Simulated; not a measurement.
# Optical response of a layer of CdH2O2 (model structure)

Wanted: the polarisability per area and the absorbance of a CdH2O2 (model structure) sheet. The structure is a model built here, which may or may not match a known phase.

Method: DFT, PBE, plane-wave PAW, default files, scalar-relativistic, independent-particle optical response without local fields.

## (1) Set-up

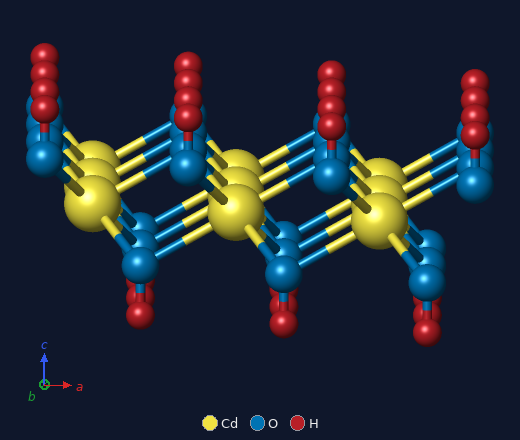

Start, viewed nearly edge on; cadmium yellow, oxygen blue, hydrogen red. 3×3×1 cells are drawn. Some periodic images of atoms are drawn too.

The cell holds 5 atoms: 1 Cd, 2 O and 2 H. Its edges and angles: a = 3.442 Å, b = 3.442 Å, c = 32.406 Å, α = 90.0°, β = 90.0°, γ = 120.0°. All Zn replaced by Cd in a single layer of ZnH2O2. Vacuum lies along c. The height across the vacuum is the one that the program set for its solve, not the one typed.

## (2) Relaxation

The structure was built or cut out here, so it is relaxed before any spectrum is computed.

This step: DFT, PBE, plane-wave PAW, default files, scalar-relativistic, relaxation.

input.yaml reads:

```yaml
crystal:
  lattice:
    - [3.44229205, 0.0, 0.0]
    - [-1.72114602, 2.98111236, 0.0]
    - [0.0, 0.0, 20.0492705]
  atoms:
    - { symbol: Cd, position: [0.33333333, 0.66666667, 0.5] }
    - { symbol: O, position: [0.0, 0.0, 0.55557761] }
    - { symbol: O, position: [0.66666667, 0.33333333, 0.44442239] }
    - { symbol: H, position: [0.0, 0.0, 0.60731041] }
    - { symbol: H, position: [0.66666667, 0.33333333, 0.39268959] }
  periodic: [true, true, false]
kpoints:
  mp_grid: { grid: [9, 9, 1] }
scf:
  occupations: { method: fermi_dirac, width: 0.05 }
hamiltonian:
  xc: pbe
  pseudopotentials: { kind: paw }
output:
  forces: true
  stress: true
relax:
  f_tol: 0.02
  max_steps: 50
  cell: {}
```

Run with:

```
$ dft run input.yaml --threads 4 --pin off --max-ram 8192MiB --backend cpu --events-out ev --progress --plain --runs-dir out
```

Numbers of over 12 decimals in the logs are rounded to 6 here.

Log:

```text
Warning: crystal.periodic: the lattice vector that does not repeat stood 0.000° off the slab's normal, 20.049 Å along it as the deck builds it. The run solves the slab on a vector along the normal, 32.406 Å long, with every atom where it was (on the deck's vector they left 15.75 Å outside them, and the widest stretch free of ions among them is 1.11 Å). A fractional position that the run reports is one of the run's ce [...]
crystal.periodic: the lattice vector that does not repeat stood 0.000° off the slab's normal, 20.049 Å along it as the deck builds it. The run solves the slab on a vector along the normal, 32.406 Å long, with every atom where it was (on the deck's vector they left 15.75 Å outside them, and the widest stretch free of ions among them is 1.11 Å). A fractional position that the run reports is one of the run's cell, which [...]
Engine: dft, x86_64-unknown-linux-gnu
Pseudopotentials: kind: paw
Pseudopotential: Cd, paw, valence charge 20, recommended cutoff 420 eV (normal), Cd.paw
Pseudopotential: O, paw, valence charge 6, recommended cutoff 420 eV (normal), O.paw
Pseudopotential: H, paw, valence charge 1, recommended cutoff 420 eV (normal), H.paw
Functional definition: PBE
  parameter kappa = 0.804
  parameter beta = 0.066725
  exchange = pbe_x(kappa = kappa, mu = beta*pi^2/3)
  correlation = pbe_c(beta = beta)
Crystal: 5 atoms, lattice volume = 332.546 Å³
Basis set: ecut = 420 eV, 6469 PW (Γ), exchange–correlation on 48×48×450 points (8 copies of the dense FFT grid, shifted against one another)
Bands: 22, of which v1, the nominal top of the filled ones, is band 17 counted from 1 (16 counted from 0)
Symmetry: 12 space group operations
Space group: P-3m1 (ITA 164), of the structure as read, at distance tolerance 6.9e-5 Å
k-points: 12 of 81
Non-local potential: Cd, projectors of the file, l = 0: 3, l = 1: 2, l = 2: 2, l = 3: 1
Non-local potential: O, projectors of the file, l = 0: 2, l = 1: 2, l = 2: 1
Non-local potential: H, projectors of the file, l = 0: 2, l = 1: 1
PAW form: soft (Blöchl's): semilocal exchange-correlation on the pseudo side does not see the compensation charge
PAW one-centre angular grid: Cd, 590 points (default); XC on 64 Gauss nodes
PAW one-centre angular grid: O, 110 points (default); XC on 64 Gauss nodes
PAW one-centre angular grid: H, 110 points (default); XC on 64 Gauss nodes
Initial density: superposition of atomic densities (neutral atoms: chi_scale 0, normalization atom), corrected by the library's trained network
Initial wavefunctions: pseudopotential atomic-orbital guess
Functional: x = pbe(κ = 0.804, μ = 0.219515), c = pbe(β = 0.066725)
SCF iter   1: F=—  HF=-9420.883590 eV  |F-HF|=—  |Δ(HF+E_count)|=         —  Δρ=1.50e-3  dr2=8.08e-3  ethr=1.77e-3  ⟨swp⟩=8.9  Hψ=1565  notcnv=0
preconditioner: auto → Resta (q_TF=auto, 1.866 Å⁻¹)  ε∞=1.7  [insulator: Δε(μ)=2.021 eV  Ē_g=12.080 eV  σ=0.050 eV  W_gap=1.00  n_scr=18 (ndim 8)  ℏωp=10.4 eV  f_vac=0.816  D(μ)=0.00/eV (n_scr^D=0)  ε∞_Penn≈1.7  vacuum switching on, ρ_ref=1.1e-2 e/Å³]
SCF iter   2: F=—  HF=-9420.884027 eV  |F-HF|=—  |Δ(HF+E_count)|=   4.37e-4  Δρ=8.54e-4  dr2=2.53e-3  ethr=2.38e-5  ⟨swp⟩=3.5  Hψ=689  notcnv=0  defer=10
SCF iter   3: F=—  HF=-9420.884024 eV  |F-HF|=—  |Δ(HF+E_count)|=   2.63e-6  Δρ=6.42e-4  dr2=1.35e-3  ethr=7.44e-6  ⟨swp⟩=2.2  Hψ=464  notcnv=0  defer=10
SCF iter   4: F=—  HF=-9420.883807 eV  |F-HF|=—  |Δ(HF+E_count)|=   2.17e-4  Δρ=8.02e-5  dr2=1.51e-5  ethr=3.96e-6  ⟨swp⟩=2.7  Hψ=454  notcnv=0  defer=10
SCF iter   5: F=—  HF=-9420.883763 eV  |F-HF|=—  |Δ(HF+E_count)|=   4.36e-5  Δρ=2.68e-5  dr2=1.43e-6  ethr=4.44e-8  ⟨swp⟩=2.9  Hψ=494  notcnv=0  defer=10
SCF iter   6: F=-9420.883767 eV  HF=-9420.883767 eV  |F-HF|=2.42e-8  |Δ(HF+E_count)|=   3.88e-6  Δρ=3.78e-6  dr2=2.53e-8  ethr=2.94e-10  ⟨swp⟩=4.6  Hψ=1303  notcnv=0
SCF 1 converged in 6 iterations: F = -9420.883767 eV  dr2 = 2.53e-8
  greatest PAW one-centre occupation: 1.000 electrons in one spin orbital (limit 2), on the Cd atom at site 0 (counted from 0), in its partial waves of l = 1
relax step   1: F+E_penalty+E_count = -9420.88376704 eV  Δ(F+E_penalty+E_count) = +0.000e0 eV  max|allowed force component| = 3.043e0 eV/Å  Δτ_max = 0.0000 Å  P = +3.826 N/m  Ω = 332.546 Å³  fix = [c, alpha, beta]  reactions: c +0.000 N/m  (6 SCF iters, dr2 threshold 1.00e-7 eV, accepted)
Crystal: 5 atoms, lattice volume = 347.777 Å³
Basis set: ecut = 420 eV, 6763 PW (Γ), exchange–correlation on 48×48×450 points (8 copies of the dense FFT grid, shifted against one another)
Initial density: handed on by an earlier stage of this run
Initial wavefunctions: those handed on with the density
iter 1 solved again at ethr=6.00e-5 eV; its pass at ethr=3.10e-3 eV (dr2=2.04e-2 eV) is discarded
SCF iter   1: F=—  HF=-9421.133341 eV  |F-HF|=—  |Δ(HF+E_count)|=         —  Δρ=3.92e-3  dr2=2.30e-2  ethr=6.00e-5  ⟨swp⟩=2.1  Hψ=1583  notcnv=0
preconditioner: auto → Resta (q_TF=auto, 1.852 Å⁻¹)  ε∞=1.7  [insulator: Δε(μ)=2.214 eV  Ē_g=12.030 eV  σ=0.050 eV  W_gap=1.00  n_scr=18 (ndim 8)  ℏωp=10.2 eV  f_vac=0.824  D(μ)=0.00/eV (n_scr^D=0)  ε∞_Penn≈1.7  vacuum switching on, ρ_ref=1.0e-2 e/Å³]
SCF iter   2: F=—  HF=-9421.129144 eV  |F-HF|=—  |Δ(HF+E_count)|=   4.20e-3  Δρ=1.81e-3  dr2=5.18e-3  ethr=6.00e-5  ⟨swp⟩=2.3  Hψ=479  notcnv=0
SCF iter   3: F=—  HF=-9421.128499 eV  |F-HF|=—  |Δ(HF+E_count)|=   6.45e-4  Δρ=9.02e-4  dr2=1.36e-3  ethr=1.52e-5  ⟨swp⟩=2.2  Hψ=464  notcnv=0
SCF iter   4: F=—  HF=-9421.128315 eV  |F-HF|=—  |Δ(HF+E_count)|=   1.84e-4  Δρ=9.16e-5  dr2=3.19e-5  ethr=3.99e-6  ⟨swp⟩=2.8  Hψ=466  notcnv=0  defer=1
SCF iter   5: F=—  HF=-9421.128265 eV  |F-HF|=—  |Δ(HF+E_count)|=   5.05e-5  Δρ=3.52e-5  dr2=3.17e-6  ethr=9.38e-8  ⟨swp⟩=3.0  Hψ=489  notcnv=0  defer=1
SCF iter   6: F=-9421.128266 eV  HF=-9421.128266 eV  |F-HF|=1.57e-7  |Δ(HF+E_count)|=   7.40e-7  Δρ=9.03e-6  dr2=1.75e-7  ethr=1.47e-9  ⟨swp⟩=6.0  Hψ=1072  notcnv=0
SCF 2 converged in 6 iterations: F = -9421.128266 eV  dr2 = 1.75e-7
relax step   2: F+E_penalty+E_count = -9421.12826575 eV  Δ(F+E_penalty+E_count) = -2.445e-1 eV  max|allowed force component| = 9.209e-1 eV/Å  Δτ_max = 0.0459 Å  P = +0.930 N/m  Ω = 347.777 Å³  energy of the carried Pulay correction = -9.487e-3 eV  fix = [c, alpha, beta]  reactions: c +0.000 N/m  (6 SCF iters, dr2 threshold 5.00e-7 eV, accepted)
Crystal: 5 atoms, lattice volume = 356.059 Å³
Basis set: ecut = 420 eV, 6871 PW (Γ), exchange–correlation on 48×48×450 points (8 copies of the dense FFT grid, shifted against one another)
[...]
SCF iter   3: F=—  HF=-9421.145183 eV  |F-HF|=—  |Δ(HF+E_count)|=   1.63e-4  Δρ=1.04e-3  dr2=1.61e-3  ethr=1.77e-5  ⟨swp⟩=2.4  Hψ=461  notcnv=0
SCF iter   4: F=—  HF=-9421.145096 eV  |F-HF|=—  |Δ(HF+E_count)|=   8.66e-5  Δρ=1.74e-4  dr2=6.53e-5  ethr=4.75e-6  ⟨swp⟩=2.0  Hψ=425  notcnv=0
SCF iter   5: F=—  HF=-9421.145028 eV  |F-HF|=—  |Δ(HF+E_count)|=   6.83e-5  Δρ=4.08e-5  dr2=3.89e-6  ethr=1.92e-7  ⟨swp⟩=3.2  Hψ=477  notcnv=0  defer=1
SCF iter   6: F=-9421.145028 eV  HF=-9421.145028 eV  |F-HF|=2.95e-8  |Δ(HF+E_count)|=   9.15e-8  Δρ=1.26e-5  dr2=3.51e-7  ethr=1.47e-9  ⟨swp⟩=6.2  Hψ=1115  notcnv=0
SCF 3 converged in 6 iterations: F = -9421.145028 eV  dr2 = 3.51e-7
relax step   3: F+E_penalty+E_count = -9421.14502783 eV  Δ(F+E_penalty+E_count) = -1.676e-2 eV  max|allowed force component| = 3.385e-1 eV/Å  Δτ_max = 0.0572 Å  P = +0.166 N/m  Ω = 356.059 Å³  energy of the carried Pulay correction = -1.447e-2 eV  fix = [c, alpha, beta]  reactions: c +0.000 N/m  (6 SCF iters, dr2 threshold 5.00e-7 eV, accepted)
[...]
relax step   4: F+E_penalty+E_count = -9421.14904369 eV  Δ(F+E_penalty+E_count) = -4.016e-3 eV  max|allowed force component| = 3.426e-2 eV/Å  Δτ_max = 0.0254 Å  P = -0.020 N/m  Ω = 355.036 Å³  energy of the carried Pulay correction = -1.386e-2 eV  fix = [c, alpha, beta]  reactions: c -0.000 N/m  (6 SCF iters, dr2 threshold 5.00e-7 eV, accepted)
[...]
relax step   5: F+E_penalty+E_count = -9421.14867844 eV  Δ(F+E_penalty+E_count) = +3.652e-4 eV  max|allowed force component| = 3.095e-2 eV/Å  Δτ_max = 0.0058 Å  P = -0.034 N/m  Ω = 355.819 Å³  energy of the carried Pulay correction = -1.433e-2 eV  fix = [c, alpha, beta]  reactions: c -0.000 N/m  (6 SCF iters, dr2 threshold 7.34e-8 eV, accepted)
[...]
relax step   6: F+E_penalty+E_count = -9421.14888254 eV  Δ(F+E_penalty+E_count) = -2.041e-4 eV  max|allowed force component| = 6.172e-4 eV/Å  Δτ_max = 0.0009 Å  P = -0.007 N/m  Ω = 355.528 Å³  energy of the carried Pulay correction = -1.415e-2 eV  fix = [c, alpha, beta]  reactions: c -0.000 N/m  (5 SCF iters, dr2 threshold 5.99e-8 eV, accepted)
[...]
relax step   7: F+E_penalty+E_count = -9421.17016290 eV  Δ(F+E_penalty+E_count) = -2.128e-2 eV  max|allowed force component| = 3.954e-3 eV/Å  Δτ_max = 0.0000 Å  P = +0.333 N/m  Ω = 355.528 Å³  fix = [c, alpha, beta]  reactions: c +0.000 N/m  stress off target by 3.33e-1 N/m on what of the cell is left free  SCF on the basis re-selected at this cell (its energy is not comparable with the rows above)  (7 SCF iters)
[...]
relax step   8: F+E_penalty+E_count = -9421.16946588 eV  Δ(F+E_penalty+E_count) = +6.970e-4 eV  max|allowed force component| = 8.701e-4 eV/Å  Δτ_max = 0.0062 Å  P = +0.069 N/m  Ω = 358.261 Å³  energy of the carried Pulay correction = -1.754e-3 eV  fix = [c, alpha, beta]  reactions: c +0.000 N/m  (5 SCF iters, dr2 threshold 1.35e-7 eV, accepted)
[...]
relax step   9: F+E_penalty+E_count = -9421.16902164 eV  Δ(F+E_penalty+E_count) = +4.442e-4 eV  max|allowed force component| = 3.905e-4 eV/Å  Δτ_max = 0.0018 Å  P = +0.000 N/m  Ω = 359.010 Å³  energy of the carried Pulay correction = -2.251e-3 eV  fix = [c, alpha, beta]  reactions: c +0.000 N/m  (6 SCF iters, dr2 threshold 5.81e-9 eV, accepted)
iter 1 solved again at ethr=1.09e-6 eV; its pass at ethr=3.10e-3 eV (dr2=3.70e-4 eV) is discarded
SCF iter   1: F=—  HF=-9421.170229 eV  |F-HF|=—  |Δ(HF+E_count)|=         —  Δρ=5.41e-5  dr2=8.38e-7  ethr=1.09e-6  ⟨swp⟩=4.4  Hψ=2361  notcnv=0
eigensolver tolerance schedule: the retry pair's looser diagonalisation over-reported the residual by 440.84 of it (diagonalisation noise at 0.18 of the residual, at the tolerance the schedule requests for it); recorded, not acted on — ethr = c·dr2/N_el stays at c = 1.0e-1
preconditioner: auto → Resta (q_TF=auto, 1.842 Å⁻¹)  ε∞=1.7  [insulator: Δε(μ)=2.293 eV  Ē_g=12.061 eV  σ=0.050 eV  W_gap=1.00  n_scr=18 (ndim 8)  ℏωp=10.0 eV  f_vac=0.824  D(μ)=0.00/eV (n_scr^D=0)  ε∞_Penn≈1.7  vacuum switching on, ρ_ref=1.1e-2 e/Å³]
SCF iter   2: F=—  HF=-9421.170891 eV  |F-HF|=—  |Δ(HF+E_count)|=   6.63e-4  Δρ=2.66e-5  dr2=3.14e-7  ethr=2.46e-9  ⟨swp⟩=3.2  Hψ=610  notcnv=0
SCF iter   3: F=—  HF=-9421.171151 eV  |F-HF|=—  |Δ(HF+E_count)|=   2.60e-4  Δρ=1.24e-5  dr2=5.10e-8  ethr=9.25e-10  ⟨swp⟩=2.0  Hψ=413  notcnv=0
SCF iter   4: F=—  HF=-9421.171271 eV  |F-HF|=—  |Δ(HF+E_count)|=   1.19e-4  Δρ=7.31e-7  dr2=1.09e-9  ethr=1.50e-10  ⟨swp⟩=2.8  Hψ=479  notcnv=0
SCF iter   5: F=—  HF=-9421.171272 eV  |F-HF|=—  |Δ(HF+E_count)|=   9.91e-7  Δρ=2.97e-7  dr2=1.25e-10  ethr=3.22e-12  ⟨swp⟩=3.7  Hψ=592  notcnv=0  defer=1
SCF iter   6: F=-9421.171272 eV  HF=-9421.171272 eV  |F-HF|=3.29e-10  |Δ(HF+E_count)|=   2.03e-7  Δρ=6.54e-8  dr2=8.85e-12  ethr=1.00e-12  ⟨swp⟩=8.1  Hψ=1404  notcnv=0
SCF 10 converged in 6 iterations: F = -9421.171272 eV  dr2 = 8.85e-12
relax step  10: F+E_penalty+E_count = -9421.17127195 eV  Δ(F+E_penalty+E_count) = -2.250e-3 eV  max|allowed force component| = 4.636e-4 eV/Å  Δτ_max = 0.0000 Å  P = +0.012 N/m  Ω = 359.010 Å³  fix = [c, alpha, beta]  reactions: c +0.000 N/m  stress off target by 1.20e-2 N/m on what of the cell is left free  SCF on the basis re-selected at this cell (its energy is not comparable with the rows above)  (6 SCF iters)
basis re-selected at this cell: Δ(F+E_penalty+E_count) = -2.250e-3 eV, ΔP = +0.012 N/m vs the last step (what re-selecting the basis moved, of the pressure what is left beyond the Pulay correction that the steps carried, after the strain that the cell walked since its last selection, with what the two solves' SCF thresholds leave and, on support functions, any second-order correction that the steps lacked; it is no m [...]
SCF converged after 6 iterations
Free energy (F): -9421.171272 eV
Harris-Foulkes:  -9421.171272 eV  (|F-HF|=3.29e-10)
Internal energy: -9421.171272 eV  (E = F + TS)
E sigma→0 (E₀):  -9421.171272 eV
Fermi energy:    -3.296041 eV
--- Per-component energies (eV) ---
  E_band       = -873.914079
  E_kinetic    = 882.001104
  E_local      = -70746.465048  (includes V_loc(G=0)·N_el)
  E_nonlocal   = 136.071193
  E_hartree    = 34951.163241
  E_xc         = -340.231866
  E_vxc        = -430.283161  (∫ρ·V_xc dr)
  E_paw        = -4403.556005  (= ΣΔE_a)
  E_vpaw       = -617.567227  (= ΣTr[D̂ρ^β])
  E_aug_tail   = 0.002397  (compensation charges beyond the density's cutoff)
  E_ewald      = 30099.843711
  E_smearing   = -0.000000  (= −TS)
  E_closure    = 0.000000  (closes the sum)
  Σ components = -9421.171272   (vs F -9421.171272, Δ=0.00e0)
--- Forces (eV/Å), atoms counted from 1 ---
  atom   1  Cd     0.00000000     0.00000000     0.00000000
  atom   2  O     -0.00000000    -0.00000000     0.00022272
  atom   3  O      0.00000000     0.00000000    -0.00022272
  atom   4  H     -0.00000000     0.00000000    -0.00046363
  atom   5  H      0.00000000    -0.00000000     0.00046363
  max |Σ_I F_I| component: 2.33e-18 eV/Å
--- 2D stress c σ (N/m, compression-positive) ---
        0.011971      -0.000000      -0.000000
        0.000000       0.011971      -0.000000
       -0.000000      -0.000000       0.000000
  P = ½ c Tr σ = 0.0120 N/m
--- Relaxed structure (8 steps of the walk, 8 accepted, 2 SCFs on fresh bases) ---
  F+E_penalty+E_count = -9421.17127195 eV   max|allowed force component| = 4.636e-4 eV/Å   (the final SCF, on the basis selected at the relaxed cell)
  cell:  # Å, volume = 359.0102 Å³
    - [3.576642, -2.9994191139801296e-9, 0]
    - [-1.788321, 3.097463, 0]
    - [0, 0, 32.405982]
  atoms:
    - { symbol: Cd, position: [0.333333, 0.666667, 0.309345] }
    - { symbol: O, position: [-3.941082423092408e-17, -5.207414852977589e-17, 0.343075] }
    - { symbol: O, position: [0.666667, 0.333333, 0.275615] }
    - { symbol: H, position: [-4.240813275961374e-17, -5.293052239493809e-17, 0.372953] }
    - { symbol: H, position: [0.666667, 0.333333, 0.245738] }
```

Wall time 9.3 s (4 threads of Intel Xeon Platinum 8488C (Sapphire Rapids), shared host); peak memory 0.7 GiB.

With the open boundary the program solves in a cell lengthened to 32.4 Å along the normal; volumes below are of that cell.

The steps of the relaxation:

| step | energy less that of the first step (eV) | largest force component (eV/Å) | volume (Å³) |
| --- | --- | --- | --- |
| 1 | 0.0000 | 3.0428 | 332.55 |
| 2 | -0.2445 | 0.9209 | 347.78 |
| 3 | -0.2613 | 0.3385 | 356.06 |
| 4 | -0.2653 | 0.0343 | 355.04 |
| 5 | -0.2649 | 0.0309 | 355.82 |
| 6 | -0.2651 | 0.0006 | 355.53 |
| 7* | -0.2864 | 0.0040 | 355.53 |
| 8 | -0.2857 | 0.0009 | 358.26 |
| 9 | -0.2853 | 0.0004 | 359.01 |
| 10* | -0.2875 | 0.0005 | 359.01 |

Relaxation steps marked * repeat the geometry before them on a plane-wave basis chosen anew for their cell, so energy and pressure can jump there.

Forces are held to the 12 operations that the run works with; a distortion that breaks them can't arise in this run.

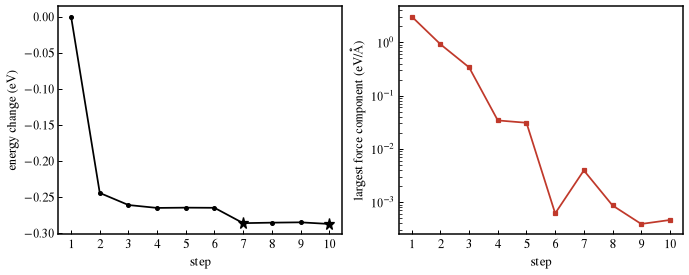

Energy and largest force along the relaxation. Stars mark steps on a basis chosen anew.

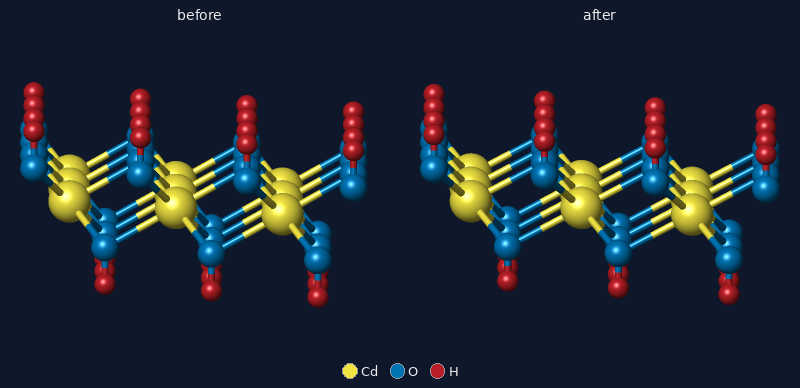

The structure before and after the relaxation, drawn at the same scale.

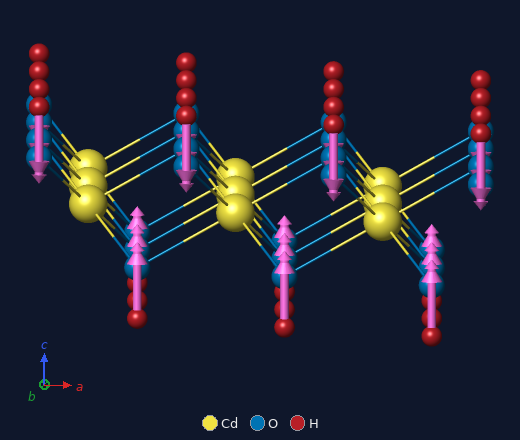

Displacements in the relaxation, exaggerated, measured against the changing cell; the longest in the cell stands for 0.09 Å. 3×3×1 cells are drawn. Some periodic images of atoms are drawn too.

| cell as run | before | after | change |
| --- | --- | --- | --- |
| a (Å) | 3.442 | 3.577 | +3.9 % |
| b (Å) | 3.442 | 3.577 | +3.9 % |

The atoms that moved most (Å, along periodic axes as changes of fractional coordinates times the final cell, across vacuum about the mean position):

| atom | dx | dy | dz | length |
| --- | --- | --- | --- | --- |
| H4 | 0.000 | 0.000 | -0.090 | 0.090 |
| H5 | 0.000 | 0.000 | 0.090 | 0.090 |
| O2 | 0.000 | 0.000 | -0.021 | 0.021 |
| O3 | 0.000 | 0.000 | 0.021 | 0.021 |

Final coordinates:

```cif
data_structure
_symmetry_space_group_name_H-M 'P 1'
_symmetry_Int_Tables_number 1
_cell_length_a 3.5766
_cell_length_b 3.5766
_cell_length_c 32.4060
_cell_angle_alpha 90.000
_cell_angle_beta 90.000
_cell_angle_gamma 120.000
_cell_volume 359.01
loop_
_atom_site_label
_atom_site_type_symbol
_atom_site_fract_x
_atom_site_fract_y
_atom_site_fract_z
_atom_site_occupancy
Cd1 Cd 0.33333 0.66667 0.30935 1
O2 O 0.00000 0.00000 0.34307 1
O3 O 0.66667 0.33333 0.27562 1
H4 H 0.00000 0.00000 0.37295 1
H5 H 0.66667 0.33333 0.24574 1
```

The relaxation ends with a largest force component of 4.6e-4 eV/Å.

(Continued in part 2 of 2.)

[Logs are printed without paths, hosts, clocks, repeated set-up lines and the standing remarks that a program may print on its own settings, such as how far it seeks lower states.]

[Hosts, paths, dates, database ids (printed as entryN), source tags and the programs' standing remarks are cut or masked in the printed files.]
